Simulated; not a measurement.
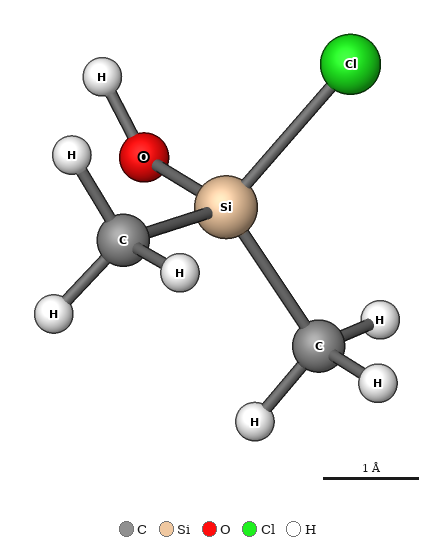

*The input geometry (ball-and-stick view, seen at a tilt).*

Bond lengths as drawn: Cl–Si 2.08 Å, C–H 1.09 Å, C–Si 1.85 to 1.86 Å, H–O 0.96 Å and O–Si 1.64 Å.

Single-point calculation, with input and output: C₂H₇ClOSi (charge +3)

The run: single-point calculation of C₂H₇ClOSi, charge +3, multiplicity 2. Method and program: UHF/cc-pVDZ.

Some settings of this run were made unusual or wrong on purpose. The geometry comes from this level: PBE0-D4/def2-TZVP.

**Input file**
```yaml
crystal:
  periodic: [false, false, false]
  atoms:
    - {symbol: C, position_ang: [-1.540879, 0.439349, 0.063959]}
    - {symbol: Si, position_ang: [0.256019, 0.199798, -0.333940]}
    - {symbol: C, position_ang: [1.195782, -0.708020, 0.973503]}
    - {symbol: O, position_ang: [0.475290, -0.632382, -1.731583]}
    - {symbol: Cl, position_ang: [1.070309, 2.095849, -0.558495]}
    - {symbol: H, position_ang: [-1.659964, 0.999142, 0.994479]}
    - {symbol: H, position_ang: [-2.048376, 0.995126, -0.727967]}
    - {symbol: H, position_ang: [-2.036928, -0.528433, 0.176555]}
    - {symbol: H, position_ang: [1.117979, -0.195700, 1.934661]}
    - {symbol: H, position_ang: [2.251313, -0.778894, 0.704384]}
    - {symbol: H, position_ang: [0.801407, -1.721054, 1.088375]}
    - {symbol: H, position_ang: [0.195250, -0.220180, -2.549829]}
basis:
  gaussian: {orbitals: cc-pVDZ}
total_charge: 3
magnetization: {spin_polarized: true, initial_magnetization: 1}
hamiltonian: {xc: {name: HF}}
```

Hardware: 4 threads of Arm Neoverse V2, 23 GiB of memory available, shared host.

Command:
```bash
dft run in.yaml --threads 4 --pin off --events-out ev --progress --plain --max-ram 10444MiB
```

**Output**
```
Functional definition: HF
  name "HF"
  cite "Fock, Z. Phys. 61, 126 (1930) doi:10.1007/BF01340294"
  parent pbe
  exchange = exact_x
  correlation = 0
1070 factors; integrals over basis functions are off by at most 9.6e-4 eV
mean field evaluation 1: about -24509.2759 eV, gradient 6.0e1 eV
mean field evaluation 2: about -24509.4148 eV, gradient 6.0e1 eV
mean field evaluation 4: about -24524.8174 eV, gradient 2.6e1 eV
mean field evaluation 8: about -24528.9977 eV, gradient 9.9e-1 eV
mean field evaluation 16: about -24529.9419 eV, gradient 2.7e0 eV
mean field evaluation 32: about -24531.5303 eV, gradient 1.9e-5 eV
mean field evaluation 64: about -24531.0689 eV, gradient 9.6e-1 eV
mean field evaluation 96: about -24531.3864 eV, gradient 2.6e-1 eV
mean field evaluation 128: about -24531.3112 eV, gradient 5.2e-1 eV
mean field evaluation 160: about -24531.3700 eV, gradient 1.1e-1 eV
mean field evaluation 192: about -24531.4212 eV, gradient 6.4e-1 eV
mean field evaluation 224: about -24531.5261 eV, gradient 1.4e-1 eV
mean field evaluation 256: about -24525.8139 eV, gradient 6.0e0 eV
mean field evaluation 288: about -24531.4641 eV, gradient 3.6e-1 eV
mean field evaluation 320: about -24529.3436 eV, gradient 1.9e0 eV
mean field evaluation 352: about -24527.9743 eV, gradient 1.9e0 eV
mean field evaluation 384: about -24528.4862 eV, gradient 5.4e0 eV
mean field evaluation 416: about -24528.0498 eV, gradient 2.3e0 eV
mean field evaluation 448: about -24530.0598 eV, gradient 9.4e-1 eV
mean field evaluation 480: about -24526.3690 eV, gradient 4.2e0 eV
mean field evaluation 512: about -24526.5404 eV, gradient 4.9e0 eV
mean field evaluation 544: about -24529.0878 eV, gradient 5.3e-1 eV
mean field evaluation 576: about -24514.9509 eV, gradient 3.3e1 eV
mean field evaluation 608: about -24525.1204 eV, gradient 9.9e0 eV
mean field evaluation 640: about -24531.4742 eV, gradient 3.5e-1 eV
mean field -24531.53031858 eV, -901.5171111395 hartree, gradient 8.3e-6 eV, S^2 1.739789; 5 other end points of the search recorded, 0 dependent functions left out
reference -24531.53031858 eV, -901.5171111395 hartree; 28, 27 occupied and 85, 86 virtual orbitals, 1070 factors
Total energy: -24531.53031858 eV, -901.5171111395 hartree
```

**Outcome**

- outcome: converged
- total energy: −24531.5303 eV
- ⟨S²⟩: 1.740
- SCF solution under orbital rotations: stable
- wall time: 14 s (CPU time 50 s)
- peak memory: 0.42 GiB

A setting was made wrong on purpose: charge. The program still converged, but the numbers can't be taken as results for the intended system. ⟨S²⟩ is 1.74 against 0.75 for a pure state: the solution is spin-contaminated.
